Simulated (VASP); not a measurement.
# BaCuC: structure and properties in VASP, part 3 of 4

Wanted: the relaxed cell of BaCuC and its properties. The cell is invented: it takes the structure of a Materials Project entry for BaCuGe (space group 187 there), with some of its atoms replaced by other elements, volume scaled by an estimate. It may not be a known or stable phase.

VASP 6.6.1, plane waves and PAW; the level of theory is named at each step.

Still holding for the runs below: This run has no spin polarisation. Its electron count is odd, so without a moment it is a metal by construction.

So far. Step 3 (Relaxing cell and atoms (LDA)): It ends with forces that vanish by symmetry and a pressure of -0.02 GPa. Step 4 (Single point with fields (LDA)): In this run the pressure is -0.06 GPa, small enough to go on. The relaxed cell has a = 3.582, c = 4.572 Å (conventional setting).

### Step 5. Bands along the symmetry lines (LDA)

Level of this step: LDA; plane waves and PAW (Ba_sv, Cu, C); invented cell (VASP).

The mesh alone shows little of the dispersion and can miss band extrema, so KPOINTS_OPT adds a path through the symmetry points after the self-consistent cycle.

INCAR

```
SYSTEM = BaCuC
PREC = Accurate
ENCUT = 520
EDIFF = 1E-06
NELM = 100
ISMEAR = -1
SIGMA = 0.05
LREAL = .FALSE.
ALGO = Normal
GGA = CA
NBANDS = 25
LASPH = .TRUE.
LORBIT = 11
LWAVE = .FALSE.
LCHARG = .FALSE.
```

POSCAR

```
BaCuC
1.0
    3.5817442111      0.0000000728      0.0000000000
   -1.7908724653      3.1018815743      0.0000000000
    0.0000000000      0.0000000000      4.5716183506
Ba Cu C
1 1 1
Direct
    0.0000000000      0.0000000000      0.0000000000
    0.3333333300      0.6666666700      0.5000000000
    0.6666666700      0.3333333300      0.5000000000
```

KPOINTS

```
Automatic mesh
0
Gamma
9 9 6
0 0 0
```

KPOINTS_OPT

```
Line mode
16
Line-mode
Reciprocal
  0.00000000   0.00000000   0.00000000 GAMMA
  0.50000000   0.00000000   0.00000000 M

  0.50000000   0.00000000   0.00000000 M
  0.33333333   0.33333333   0.00000000 K

  0.33333333   0.33333333   0.00000000 K
  0.00000000   0.00000000   0.00000000 GAMMA

  0.00000000   0.00000000   0.00000000 GAMMA
  0.00000000   0.00000000   0.50000000 A

  0.00000000   0.00000000   0.50000000 A
  0.50000000   0.00000000   0.50000000 L

  0.50000000   0.00000000   0.50000000 L
  0.33333333   0.33333333   0.50000000 H

  0.33333333   0.33333333   0.50000000 H
  0.00000000   0.00000000   0.50000000 A

  0.50000000   0.00000000   0.50000000 L
  0.50000000   0.00000000   0.00000000 M

  0.33333333   0.33333333   0.00000000 K
  0.33333333   0.33333333   0.50000000 H
```

Potentials, in the order of the species: Ba_sv, Cu and C (LDA family, release 64).

Launch:

```bash
$ mpirun -np 1 vasp_std
```

The program printed:

```text
[... set-up lines as in an earlier step ...]
 entering main loop
       N       E                     dE             d eps       ncg     rms          rms(c)
DAV:   1     0.170821027434E+03    0.17082E+03   -0.11127E+04  2448   0.118E+03
DAV:   2    -0.475627933335E+01   -0.17558E+03   -0.16043E+03  2626   0.280E+02
DAV:   3    -0.192289620195E+02   -0.14473E+02   -0.13904E+02  3029   0.794E+01
DAV:   4    -0.197664448661E+02   -0.53748E+00   -0.53476E+00  3194   0.135E+01
DAV:   5    -0.197798939686E+02   -0.13449E-01   -0.13444E-01  3224   0.195E+00    0.209E+01
DAV:   6    -0.252187452481E+02   -0.54389E+01   -0.13386E+02  2921   0.196E+02    0.172E+01
DAV:   7    -0.159218667436E+02    0.92969E+01   -0.18240E+01  3018   0.128E+02    0.625E+00
DAV:   8    -0.152597163474E+02    0.66215E+00   -0.47541E+00  3099   0.421E+01    0.351E+00
DAV:   9    -0.152934896706E+02   -0.33773E-01   -0.18021E+00  3250   0.257E+01    0.222E+00
DAV:  10    -0.151948009445E+02    0.98689E-01   -0.26149E-01  3122   0.105E+01    0.341E-01
DAV:  11    -0.151948756647E+02   -0.74720E-04   -0.28053E-02  3790   0.196E+00    0.125E-01
DAV:  12    -0.151949722561E+02   -0.96591E-04   -0.26823E-03  3637   0.745E-01    0.743E-02
DAV:  13    -0.151949139316E+02    0.58325E-04   -0.18506E-04  3710   0.235E-01    0.196E-02
DAV:  14    -0.151949062480E+02    0.76836E-05   -0.31887E-05  4099   0.108E-01    0.503E-03
DAV:  15    -0.151949064974E+02   -0.24941E-06   -0.49242E-06  2816   0.163E-02
   1 F= -.15194906E+02 E0= -.15188444E+02  d E =-.129242E-01
 Start KPOINTS_OPT (optional k-point list driver)
k-point batch [1-48\144]
       N       E                     dE             ncg
DAV:   1     0.537940998283E+04   -0.23440E+05     2473
DAV:   2    -0.268977520814E+04   -0.80692E+04     2684
DAV:   3    -0.337089772888E+04   -0.68112E+03     3031
DAV:   4    -0.339267980337E+04   -0.21782E+02     3131
DAV:   5    -0.339318924135E+04   -0.50944E+00     3271
DAV:   6    -0.339320811601E+04   -0.18875E-01     3398
DAV:   7    -0.339320828016E+04   -0.16416E-03     3303
DAV:   8    -0.339320828399E+04   -0.38288E-05     2352
DAV:   9    -0.339320828408E+04   -0.85336E-07     2231
[...]
k-point batch [97-144\144]
       N       E                     dE             ncg
DAV:   1     0.520167866076E+04   -0.34597E+05     2488
DAV:   2    -0.278540271690E+04   -0.79871E+04     2673
DAV:   3    -0.345079479499E+04   -0.66539E+03     3040
DAV:   4    -0.347245100200E+04   -0.21656E+02     3267
DAV:   5    -0.347294423038E+04   -0.49323E+00     3144
DAV:   6    -0.347295876714E+04   -0.14537E-01     3364
DAV:   7    -0.347295898710E+04   -0.21997E-03     3216
DAV:   8    -0.347295898825E+04   -0.11427E-05     2221
DAV:   9    -0.347295898833E+04   -0.89361E-07     2119
```

Elapsed: 3.2 min, on 1 MPI rank of AMD EPYC 7R43, shared host; peak memory 0.19 GiB.

OUTCAR, selected parts (step 5):

```text
   k-points           NKPTS =     48   k-points in BZ     NKDIM =     48   number of bands    NBANDS=     25

   NELECT =      25.0000    total number of electrons

 E-fermi :   4.9117

 k-point     1 :       0.0000    0.0000    0.0000
  band No.  band energies     occupation
    ...
      7       0.6821      2.00000
      8       1.3731      2.00000
      9       1.7735      2.00000
     10       1.7735      2.00000
     11       4.6410      1.99113
     12       5.4348      0.00006
     13       6.0874      0.00000
     14       6.0874      0.00000
     15       8.1355      0.00000
     16       9.1981      0.00000
    ...

  Total       -0.0090212     -0.0090212     -0.0378576      0.0000000      0.0000000     -0.0000000
  in kB       -0.2845675     -0.2845675     -1.1941919      0.0000000      0.0000000     -0.0000000
  external PRESSURE =      -0.5877756 kB  Pullay stress =       0.0000000 kB

 POSITION                                       TOTAL-FORCE (eV/Angst)
 -----------------------------------------------------------------------------------
      0.00000      0.00000      0.00000        -0.000000     -0.000000      0.000000
     -0.00000      2.06792      2.28581        -0.000000      0.000000      0.000000
      1.79087      1.03396      2.28581         0.000000     -0.000000      0.000000
 -----------------------------------------------------------------------------------
    total drift:                                0.000003     -0.000001      0.000000

  FREE ENERGIE OF THE ION-ELECTRON SYSTEM (eV)
  ---------------------------------------------------
  free  energy   TOTEN  =       -15.1949064974 eV

  energy  without entropy=      -15.1819823470  energy(sigma->0) =      -15.18844442

[... 8 parts as in an earlier step ...]

[... 8 further parts left out ...]
```

This step gave:

- SCF cycles: 15
- bands: 25
- pressure: -0.05878 GPa

Electronic bands along the path, in eV, zero at the Fermi level; # counts the bands kept:

```
    point     #6     #7     #8     #9   #10   #11   #12   #13
        Γ  -3.14  -0.27   0.52   1.18  1.18  3.22  4.29  4.29
        M  -3.26  -2.70  -1.07  -0.15  0.47  3.38  5.62  5.75
        K  -2.95  -2.60  -2.37  -0.22  0.83  3.48  3.91  6.24
        Γ  -3.14  -0.27   0.52   1.18  1.18  3.22  4.29  4.29
        A  -3.00  -2.83   1.70   1.82  1.82  3.35  3.35  5.21
        L  -3.06  -2.76  -0.98  -0.98  1.47  4.08  5.59  7.28
        H  -3.24  -2.54  -1.50   0.15  2.15  4.91  5.70  5.78
        A  -3.00  -2.83   1.70   1.82  1.82  3.35  3.35  5.21
jump to L  -3.06  -2.76  -0.98  -0.98  1.47  4.08  5.59  7.28
        M  -3.26  -2.70  -1.07  -0.15  0.47  3.38  5.62  5.75
jump to K  -2.95  -2.60  -2.37  -0.22  0.83  3.48  3.91  6.24
        H  -3.24  -2.54  -1.50   0.15  2.15  4.91  5.70  5.78
```

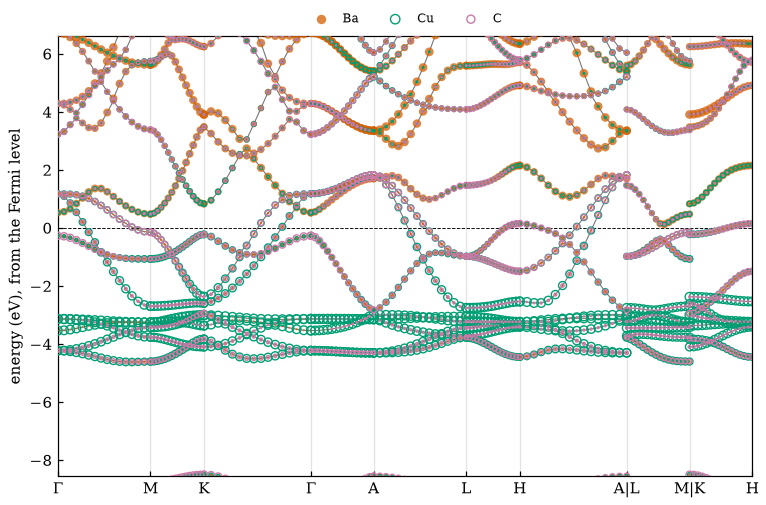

Electronic bands along the path; dots are coloured as in the legend, and their area grows with the weight.

There is no gap at this level.

Of the bands kept, 2 cross the Fermi level on this path.

### Step 6. Total and projected DOS (LDA)

A density of states needs more k-points than a total energy; ISMEAR = -5 takes tetrahedra, and LORBIT projects the states on the PAW spheres. The mesh is finer than in the run before.

Changes to INCAR since step 5:

```diff
@@ -5,3 +5,3 @@
 NELM = 100
-ISMEAR = -1
+ISMEAR = -5
 SIGMA = 0.05
@@ -15 +15,2 @@
 LCHARG = .FALSE.
+NEDOS = 2001
```

POSCAR is that of step 5.

KPOINTS

```
Automatic mesh
0
Gamma
13 13 9
0 0 0
```

Launch:

```bash
$ mpirun -np 1 vasp_std
```

The program printed:

```text
[... set-up lines as in an earlier step ...]
 entering main loop
       N       E                     dE             d eps       ncg     rms          rms(c)
DAV:   1     0.167770598223E+03    0.16777E+03   -0.11037E+04  5370   0.118E+03
DAV:   2    -0.518502995501E+01   -0.17296E+03   -0.15847E+03  5783   0.276E+02
DAV:   3    -0.192338845263E+02   -0.14049E+02   -0.13561E+02  6625   0.785E+01
DAV:   4    -0.197626794163E+02   -0.52879E+00   -0.52565E+00  7058   0.134E+01
DAV:   5    -0.197748274044E+02   -0.12148E-01   -0.12146E-01  7180   0.185E+00    0.207E+01
DAV:   6    -0.249206931757E+02   -0.51459E+01   -0.13283E+02  6407   0.194E+02    0.170E+01
DAV:   7    -0.158553270477E+02    0.90654E+01   -0.17997E+01  6534   0.125E+02    0.611E+00
DAV:   8    -0.152633543611E+02    0.59197E+00   -0.46452E+00  6786   0.416E+01    0.356E+00
DAV:   9    -0.153027060113E+02   -0.39352E-01   -0.19505E+00  7072   0.277E+01    0.243E+00
DAV:  10    -0.151858348869E+02    0.11687E+00   -0.29975E-01  6621   0.118E+01    0.329E-01
DAV:  11    -0.151864478688E+02   -0.61298E-03   -0.29396E-02  8418   0.163E+00    0.106E-01
DAV:  12    -0.151865450129E+02   -0.97144E-04   -0.14087E-03  7957   0.388E-01    0.579E-02
DAV:  13    -0.151865036986E+02    0.41314E-04   -0.15309E-04  6892   0.258E-01    0.803E-03
DAV:  14    -0.151865041425E+02   -0.44389E-06   -0.12688E-05  8099   0.343E-02    0.728E-03
DAV:  15    -0.151865037429E+02    0.39958E-06   -0.21495E-06  3731   0.269E-02
   1 F= -.15186504E+02 E0= -.15186504E+02  d E =0.000000E+00
 -----------------------------------------------------------------------------
|                                                                             |
|           W    W    AA    RRRRR   N    N  II  N    N   GGGG   !!!           |
|           W    W   A  A   R    R  NN   N  II  NN   N  G    G  !!!           |
|           W    W  A    A  R    R  N N  N  II  N N  N  G       !!!           |
|           W WW W  AAAAAA  RRRRR   N  N N  II  N  N N  G  GGG   !            |
|           WW  WW  A    A  R   R   N   NN  II  N   NN  G    G                |
|           W    W  A    A  R    R  N    N  II  N    N   GGGG   !!!           |
|                                                                             |
|     Tetrahedron method does not include variations of the Fermi             |
|     occupations, so forces and stress will be inaccurate. We suggest        |
|     using a different smearing scheme ISMEAR = 1 or 2 for metals in         |
|     relaxations.                                                            |
|                                                                             |
 -----------------------------------------------------------------------------
```

It took 2.7 min on 1 MPI rank; peak memory 0.23 GiB.

OUTCAR, selected parts (step 6):

```text
   k-points           NKPTS =    105   k-points in BZ     NKDIM =    105   number of bands    NBANDS=     25

   NELECT =      25.0000    total number of electrons

 E-fermi :   4.8912

 k-point     1 :       0.0000    0.0000    0.0000
  band No.  band energies     occupation
    ...
      7       0.6697      2.00000
      8       1.3637      2.00000
      9       1.7621      2.00000
     10       1.7621      2.00000
     11       4.6502      2.00000
     12       5.4343      0.00000
     13       6.0853      0.00000
     14       6.0853      0.00000
     15       8.1364      0.00000
     16       9.1998      0.00000
    ...

  Total       -0.0872113     -0.0872113      0.1130640      0.0000000     -0.0000000      0.0000000
  in kB       -2.7510196     -2.7510198      3.5665232      0.0000003     -0.0000000      0.0000000
  external PRESSURE =      -0.6451720 kB  Pullay stress =       0.0000000 kB

 POSITION                                       TOTAL-FORCE (eV/Angst)
 -----------------------------------------------------------------------------------
      0.00000      0.00000      0.00000        -0.000000     -0.000000      0.000000
     -0.00000      2.06792      2.28581        -0.000000     -0.000000      0.000000
      1.79087      1.03396      2.28581         0.000000      0.000000      0.000000
 -----------------------------------------------------------------------------------
    total drift:                                0.000002     -0.000001      0.000000

  FREE ENERGIE OF THE ION-ELECTRON SYSTEM (eV)
  ---------------------------------------------------
  free  energy   TOTEN  =       -15.1865037429 eV

  energy  without entropy=      -15.1865037429  energy(sigma->0) =      -15.18650374

[... 6 parts as in an earlier step ...]

[... 10 further parts left out ...]
```

With tetrahedra the forces and stress of a metal are not exact derivatives of the energy.

This step gave:

```
irreducible k-points   : 105
Fermi energy           : 4.891 eV
pressure               : -0.06452 GPa
DOS at the Fermi level : 1.690 states/eV/cell
```

The density of states has structure finer than the step of the table below, so its rows give means over 1 eV, whole bins alone (the curve runs from -12.0 to 5.46 eV). Peaks (eV: height): total -4.3: 6.14, -3.7: 7.51, -3.5: 7.42, -3.1: 16.5; Cu d -4.3: 3.39, -3.7: 5.56, -3.1: 14.6, -2.6: 2.02; C p -4.2: 0.769, -3.7: 0.482, -0.8: 0.573, -0.2: 0.605; Ba d -3.2: 0.207, -0.9: 0.297, 1.4: 0.820, 4.7: 1.06; Cu p -9.0: 0.179, -0.9: 0.212, 1.2: 0.182, 3.4: 0.0737.

States under -12.0 eV and over 5.5 eV are left out. Density of states against energy, zero at the Fermi level; means over each step; 7 of 8 lines; values in states/eV/cell:

```
energy (eV)    total     Cu d      C p     Ba d     Cu p     Cu s     Ba p
        -11        0        0        0        0        0        0        0
        -10    0.134  0.00448   2.0e-4  0.00101  0.00142   0.0136   0.0138
         -9     1.86    0.116  0.00180   0.0220   0.0652   0.0711    0.192
         -8  0.00386   3.1e-4        0   1.4e-5   2.0e-4   1.1e-5   3.3e-4
         -7        0        0        0        0        0        0        0
         -6        0        0        0        0        0        0        0
         -5    0.172   0.0669   0.0231  0.00462  0.00363   0.0156  0.00111
         -4     4.36     2.74    0.411   0.0856   0.0447    0.161   0.0489
         -3     6.09     5.05    0.114   0.0805   0.0345    0.123   0.0743
         -2     1.02    0.443   0.0996   0.0432   0.0495   0.0648   0.0205
         -1     2.16    0.463    0.402    0.179    0.155   0.0365   0.0600
          0     1.72    0.339    0.377    0.162    0.111   0.0231   0.0470
          1     1.91    0.187    0.208    0.517    0.136  0.00637   0.0569
          2    0.581   0.0337   0.0379    0.198   0.0310   6.6e-4   0.0221
          3    0.971   0.0478   0.0793    0.367   0.0438  0.00331   0.0185
          4     1.48   0.0987    0.130    0.538   0.0416   0.0248   0.0268
```

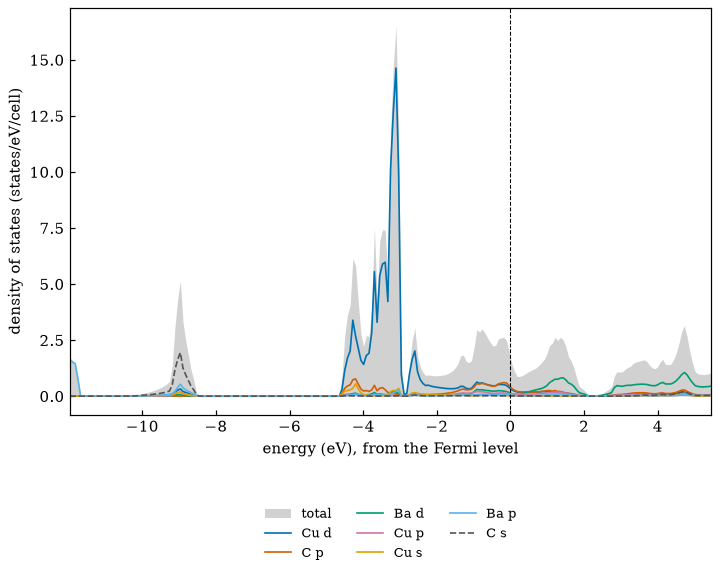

Density of states, plotted against energy.

The finer mesh and the other smearing move the Fermi level by -0.02 eV from the 9×9×6 run, a small shift, which tests the Fermi level alone. Of the states within 0.3 eV of the Fermi level, the largest shares in the PAW spheres are C p 23 %, Cu d 20 % and Ba d 8 %. The rest lies in smaller channels or between the spheres.

### Step 7. Starting orbitals for the hybrid

This step: PBE; plane waves and PAW (Ba_sv, Cu, C); invented cell (VASP 6.6.1).

A hybrid converges badly from random orbitals, so a cheap semilocal run writes a WAVECAR on the same mesh first.

INCAR

```
SYSTEM = BaCuC
PREC = Accurate
ENCUT = 520
EDIFF = 1E-05
NELM = 100
ISMEAR = -1
SIGMA = 0.05
LREAL = .FALSE.
ALGO = Normal
GGA = PE
NBANDS = 18
LASPH = .TRUE.
LORBIT = 11
LWAVE = .TRUE.
LCHARG = .FALSE.
```

POSCAR is that of step 6.

KPOINTS

```
Automatic mesh
0
Gamma
5 5 3
0 0 0
```

Launch:

```bash
$ mpirun -np 1 vasp_std
```

The program printed:

```text
[banner, memory and clock lines left out]
running    1 mpi-ranks, on    1 nodes
 distrk:  each k-point on    1 cores,    1 groups
 distr:  one band on    1 cores,    1 groups

 POSCAR found type information on POSCAR BaCuC
 POSCAR found :  3 types and       3 ions
|                                                                             |
|               ----> ADVICE to this user running VASP <----                  |
|                                                                             |
|     You enforced a specific xc type in the INCAR file but a different       |
|     [... a line on the potential file left out ...]
|     I HOPE YOU KNOW WHAT YOU ARE DOING!                                     |
|                                                                             |

 LDA part: xc-table for (Slater+PW92), standard interpolation
 POSCAR, INCAR and KPOINTS ok, starting setup
 FFT: planning ... GRIDC
 FFT: planning ... GRID_SOFT
 FFT: planning ... GRID
 WAVECAR not read
 entering main loop
       N       E                     dE             d eps       ncg     rms          rms(c)
DAV:   1     0.184342084682E+03    0.18434E+03   -0.11877E+04   360   0.171E+03
DAV:   2     0.117031355602E+01   -0.18317E+03   -0.17566E+03   378   0.334E+02
DAV:   3    -0.161696916911E+02   -0.17340E+02   -0.16742E+02   514   0.108E+02
DAV:   4    -0.170132393716E+02   -0.84355E+00   -0.82963E+00   536   0.207E+01
DAV:   5    -0.170352174712E+02   -0.21978E-01   -0.21958E-01   520   0.277E+00    0.200E+01
DAV:   6    -0.217698495697E+02   -0.47346E+01   -0.15129E+02   484   0.257E+02    0.167E+01
DAV:   7    -0.131612684990E+02    0.86086E+01   -0.22024E+01   440   0.151E+02    0.633E+00
DAV:   8    -0.126942358704E+02    0.46703E+00   -0.78468E+00   524   0.556E+01    0.349E+00
DAV:   9    -0.127269002028E+02   -0.32664E-01   -0.21150E+00   480   0.352E+01    0.219E+00
DAV:  10    -0.126332810286E+02    0.93619E-01   -0.38579E-01   408   0.160E+01    0.237E-01
DAV:  11    -0.126361223386E+02   -0.28413E-02   -0.37234E-02   558   0.142E+00    0.126E-01
DAV:  12    -0.126363625030E+02   -0.24016E-03   -0.10789E-03   560   0.653E-01    0.949E-02
DAV:  13    -0.126362552821E+02    0.10722E-03   -0.12165E-03   480   0.772E-01    0.282E-02
DAV:  14    -0.126362496483E+02    0.56338E-05   -0.42359E-05   418   0.650E-02
   1 F= -.12636250E+02 E0= -.12622571E+02  d E =-.273574E-01
 writing wavefunctions
```

Run time: 15 s. Hardware: 1 MPI rank; peak memory 0.14 GiB.

OUTCAR, selected parts (step 7):

```text
   NELECT =      25.0000    total number of electrons

 E-fermi :   5.1655

 k-point     1 :       0.0000    0.0000    0.0000
  band No.  band energies     occupation
    ...
      7       1.0729      2.00000
      8       1.7597      2.00000
      9       2.1494      2.00000
     10       2.1495      2.00000
     11       4.8988      1.99040
     12       5.8243      0.00000
     13       6.4283      0.00000
     14       6.4283      0.00000
     15       8.4175      0.00000
     16       9.5314      0.00000
    ...

  Total        2.2652440      2.2652442      1.3918610     -0.0000002     -0.0000000      0.0000000
  in kB       71.4555247     71.4555309     43.9052747     -0.0000068     -0.0000000      0.0000000
  external PRESSURE =      62.2721101 kB  Pullay stress =       0.0000000 kB

 POSITION                                       TOTAL-FORCE (eV/Angst)
 -----------------------------------------------------------------------------------
      0.00000      0.00000      0.00000        -0.000000      0.000000      0.000000
     -0.00000      2.06792      2.28581         0.000000      0.000000      0.000000
      1.79087      1.03396      2.28581        -0.000000     -0.000000      0.000000
 -----------------------------------------------------------------------------------
    total drift:                                0.000003     -0.000002      0.000000

  FREE ENERGIE OF THE ION-ELECTRON SYSTEM (eV)
  ---------------------------------------------------
  free  energy   TOTEN  =       -12.6362496483 eV

  energy  without entropy=      -12.6088922653  energy(sigma->0) =      -12.62257096

[... 7 parts as in an earlier step ...]

[... 10 further parts left out ...]
```

The PAW data sets were made with LDA, a small mismatch for this functional. At this level the cell is under a pressure of 6.2 GPa, so at these settings it is away from equilibrium.

Numbers from this step:

| Quantity | Value |
| --- | --- |
| SCF cycles | 14 |
| bands | 18 |
| irreducible k-points | 10 |
| free energy (TOTEN) | -12.64 eV |
| energy at zero smearing | -12.62 eV |
| Fermi energy | 5.165 eV |
| pressure | 6.227 GPa |

[end of part 3 of 4]

[Lines on the potential files, build, host, timing and source positions are cut from VASP's logs without a mark.]

[Logs are printed without paths, hosts, clocks, repeated set-up lines and the standing remarks that a program may print on its own settings, such as how far it seeks lower states.]

[Hosts, paths, dates, database ids (printed as entryN), source tags and the programs' standing remarks are cut or masked in the printed files.]

[A measured line is paired with the nearest computed mode of its activity, which favours agreement.]

[In band tables of VASP the shares of atoms and orbitals are scaled to a sum of 1 inside the atoms' spheres.]
